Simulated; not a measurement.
Single-point calculation, with input and output: Ta

The run: single-point calculation of Ta (I4/mmm, 2 atoms in the cell). Method and program: DFT, PBE, plane waves, PAW, Ueff = 3 eV on Ta d, no spin polarisation.

The structure derives from a Materials Project entry. Figures and captions count atoms from 1; the log counts them from 0 in places.

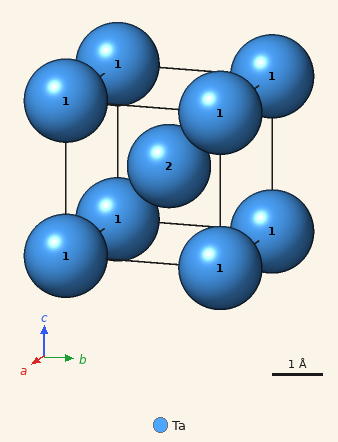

Fig. 1: The structure (spheres-only view of the cell of the calculation, seen slightly off an axis; atoms are numbered from 1 in the order of the input).

Input:
```yaml
crystal:
  lattice:
    - [3.3190623908, 0.0, 0.0]
    - [0.0, 3.3190623908, 0.0]
    - [0.0, 0.0, 3.252681143]
  atoms:
    - { symbol: Ta, position: [0.0, 0.0, 0.0] }
    - { symbol: Ta, position: [0.5, 0.5, 0.5] }
basis:
  ecutwfc: 420
kpoints:
  mp_grid: { grid: [16, 16, 16] }
hamiltonian:
  xc: pbe
  hubbard: { sites: [{ species: Ta, l: d, u_eff: 3.0 }], double_counting: amf }
scf:
  occupations: { method: methfessel_paxton, width: 0.001 }
output:
  forces: true
  eigenvalues: true
  stress: true
```

Command:
```bash
dft run input.yaml --threads 1 --pin off --max-ram 2560MiB --backend cpu --events-out ev --progress --plain --runs-dir out
```

The program's output:
```
Ta: projections on atomic orbitals take those of the free atom [Kr 4d10 4f14] 5s2 5p6 5d3 6s2, of charge +0.00 (hamiltonian.pseudopotentials.projection_atoms); the dataset's partial waves leave at most 6.0e-5 of an orbital's norm unspanned inside its sphere
Engine: dft, x86_64-unknown-linux-gnu
Pseudopotentials: kind: paw
Pseudopotential: Ta, paw, valence charge 13, recommended cutoff 420 eV (normal), Ta.paw
Functional definition: PBE
  parameter kappa = 0.804
  parameter beta = 0.06672455060314922
  exchange = pbe_x(kappa = kappa, mu = beta*pi^2/3)
  correlation = pbe_c(beta = beta)
Crystal: 2 atoms, lattice volume = 35.832 Å³
Basis set: ecut = 420 eV, 723 PW (Γ), exchange–correlation on 48×48×48 points (8 copies of the dense FFT grid, shifted against one another)
Bands: 17, of which v1, the nominal top of the filled ones, is band 13 counted from 1 (12 counted from 0)
Symmetry: 32 space group operations
Space group: I4/mmm (ITA 139), of the structure as read, at distance tolerance 3.3e-5 Å
k-points: 405 of 4096
Non-local potential: Ta, projectors of the file, l = 0: 3, l = 1: 2, l = 2: 2, l = 3: 1
PAW form: soft (Blöchl's): semilocal exchange-correlation on the pseudo side does not see the compensation charge
PAW one-centre angular grid: Ta, 590 points (default); XC on 64 Gauss nodes
Initial density: superposition of atomic densities (chi_scale 0.1, normalization cell)
Initial wavefunctions: pseudopotential atomic-orbital guess
Functional: x = pbe(κ = 0.804, μ = 0.2195149727645171), c = pbe(β = 0.06672455060314922)
iter 1 solved again at ethr=2.30e-3 eV; its pass at ethr=3.10e-3 eV (dr2=5.98e-1 eV) is discarded
SCF iter   1: F=—  HF=-19864.659390 eV  |F-HF|=—  |Δ(HF+E_count)|=         —  Δρ=4.18e-2  dr2=5.97e-1  ethr=2.30e-3  ⟨swp⟩=1.0  Hψ=39699  notcnv=0
preconditioner: auto → none  [metal: Δε(μ)=0.001 eV  Ē_g=5.175 eV  σ=0.001 eV  W_gap=0.38  n_scr=6 (ndim 8)  ℏωp=19.6 eV  f_vac=0.000  D(μ)=14.32/eV (n_scr^D=380)  sad-step TF]
SCF iter   2: F=—  HF=-19864.543596 eV  |F-HF|=—  |Δ(HF+E_count)|=   1.16e-1  S|Δr|=    0.00e0  Δρ=2.50e-2  dr2=1.93e-1  ethr=2.30e-3  ⟨swp⟩=2.8  Hψ=10488  notcnv=0
SCF iter   3: F=—  HF=-19864.518649 eV  |F-HF|=—  |Δ(HF+E_count)|=   2.49e-2  S|Δr|=    0.00e0  Δρ=2.51e-3  dr2=9.65e-4  ethr=7.44e-4  ⟨swp⟩=3.1  Hψ=13258  notcnv=0  defer=1
SCF iter   4: F=—  HF=-19864.519741 eV  |F-HF|=—  |Δ(HF+E_count)|=   1.09e-3  S|Δr|=    0.00e0  Δρ=5.29e-4  dr2=8.65e-5  ethr=3.71e-6  ⟨swp⟩=2.7  Hψ=13544  notcnv=0  defer=33
SCF iter   5: F=—  HF=-19864.519748 eV  |F-HF|=—  |Δ(HF+E_count)|=   6.51e-6  S|Δr|=    0.00e0  Δρ=1.02e-4  dr2=2.23e-6  ethr=3.33e-7  ⟨swp⟩=2.7  Hψ=13470  notcnv=0  defer=33
SCF iter   6: F=-19864.519750 eV  HF=-19864.519750 eV  |F-HF|=2.76e-8  |Δ(HF+E_count)|=   2.11e-6  S|Δr|=    0.00e0  Δρ=1.15e-5  dr2=4.66e-8  ethr=3.85e-10  ⟨swp⟩=6.7  Hψ=33802  notcnv=0
SCF 1 converged in 6 iterations: F = -19864.519750 eV  dr2 = 4.66e-8
  greatest PAW one-centre occupation: 1.000 electrons in one spin orbital (limit 2), on the Ta atom at site 1 (counted from 0), in its partial waves of l = 0
```

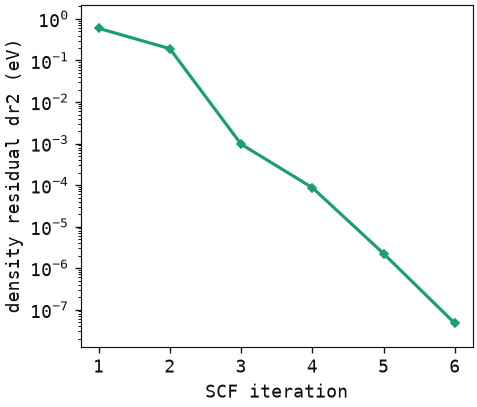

Fig. 2: Convergence of the self-consistent field: density residual dr2 against the SCF iteration. The residual falls at every step.

```
SCF converged after 6 iterations
Stability not checked: this state was not tested for a lower state beside it, because cold or Methfessel-Paxton smearing, or corrected tetrahedra, fill the levels in a way that the test cannot read (fill_not_monotonic; see scf.lower_state_search)
Free energy (F): -19864.519750 eV
Harris-Foulkes:  -19864.519750 eV  (|F-HF|=2.76e-8)
Internal energy: -19864.519749 eV  (E = F + TS)
E sigma→0 (E₀):  -19864.519749 eV
Entropy (-TS):   -0.000001 eV (-0.001 meV/atom)
Fermi energy:    18.720101 eV
--- Per-component energies (eV) ---
  E_band       = -203.307660
  E_kinetic    = 732.934419
  E_local      = -1089.411265  (includes V_loc(G=0)·N_el)
  E_nonlocal   = 30.035514
  E_hartree    = 379.018438
  E_xc         = -437.256552
  E_vxc        = -408.550699  (∫ρ·V_xc dr)
  E_hubbard    = -0.047174  (on-site DFT+U / exact-exchange correction)
  E_vhub       = -0.094332  (the Hubbard potential's part of the band-sum identity)
  E_paw        = -16793.496191  (= ΣΔE_a)
  E_vpaw       = -226.252827  (= ΣTr[D̂ρ^β])
  E_aug_tail   = 0.000280  (compensation charges beyond the density's cutoff)
  E_ewald      = -2686.297217
  E_smearing   = -0.000001  (= −TS)
  E_closure    = -0.000000  (closes the sum)
  Σ components = -19864.519750   (vs F -19864.519750, Δ=0.00e0)
DFT+U double counting: amf (around mean field; hamiltonian.hubbard.double_counting)
--- Forces (eV/Å), atoms counted from 1 ---
  atom   1  Ta     0.00000000     0.00000000     0.00000000
  atom   2  Ta     0.00000000     0.00000000     0.00000000
  max |Σ_I F_I| component: 4.34e-30 eV/Å
--- Stress (GPa, compression-positive) ---
        3.872937       0.000000       0.000000
       -0.000000       3.872937       0.000000
        0.000000       0.000000       5.326607
  P = ⅓ Tr σ = 4.3575 GPa (43.575 kbar)
--- Band table (eV; the first three rows and the last of 405) ---
  k-point 0: bands = ["-48.2852", "-48.0783", "-15.0783", "-15.0783", "-15.0328", "-14.2303", "-14.2282", "-14.2282", "10.8344", "15.0483", "15.0798", "19.2081", "19.5084", "19.5084", "22.7340", "23.1259", "25.5443"]
  k-point 1: bands = ["-48.2829", "-48.0799", "-15.0698", "-15.0698", "-15.0346", "-14.2487", "-14.2360", "-14.2360", "10.9250", "15.0968", "15.1528", "19.2512", "19.4876", "19.4876", "22.7933", "22.9677", "24.9160"]
  k-point 2: bands = ["-48.2760", "-48.0848", "-15.0449", "-15.0449", "-15.0390", "-14.3015", "-14.2591", "-14.2591", "11.1925", "15.2416", "15.3587", "19.3801", "19.4337", "19.4337", "22.5285", "22.9671", "23.9221"]
  k-point 404: bands = ["-48.1580", "-48.1580", "-14.8576", "-14.8576", "-14.8293", "-14.8293", "-14.8293", "-14.8293", "17.4049", "17.4049", "17.4049", "17.4049", "17.4911", "17.4911", "23.9590", "23.9590", "24.0897"]
Occupation matrices written to [file]
```

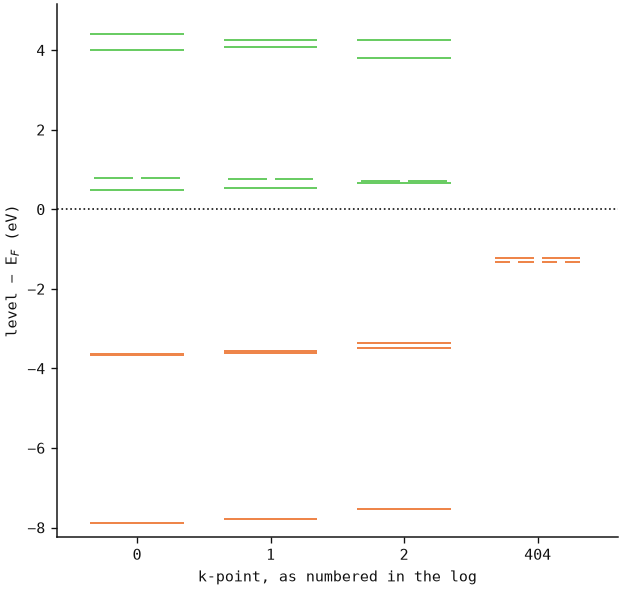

Fig. 3: Kohn–Sham levels near the Fermi level (dotted) at the few k-points that the log prints; levels within 0.02 eV of each other stand side by side. The system is metallic on the full mesh.

Summary:

```tsv
quantity	value
outcome	converged
space group (tolerance 0.01 Å)	I4/mmm (139)
electrons treated	26
free energy	−19864.5197 eV
Fermi energy	18.720 eV
gap on the k-point mesh	none (metallic)
pressure	4.36 GPa
largest force (length of the vector)	under 0.001 eV/Å
hardware	1 thread of AMD EPYC (Zen 3), 64 GiB of memory available, shared host
wall time	25 s
peak memory	0.65 GiB
```

Remarks:

Settings chosen away from the usual ones: scf.occupations.method set to methfessel_paxton (from gaussian); scf.occupations.width set to 0.001 (from 0.1); hamiltonian.hubbard set to {"sites": [{"species": "Ta", "l": "d", "u_eff": 3.0}], "double_counting": "amf"}. Spin–orbit coupling is left out, which matters for Ta.
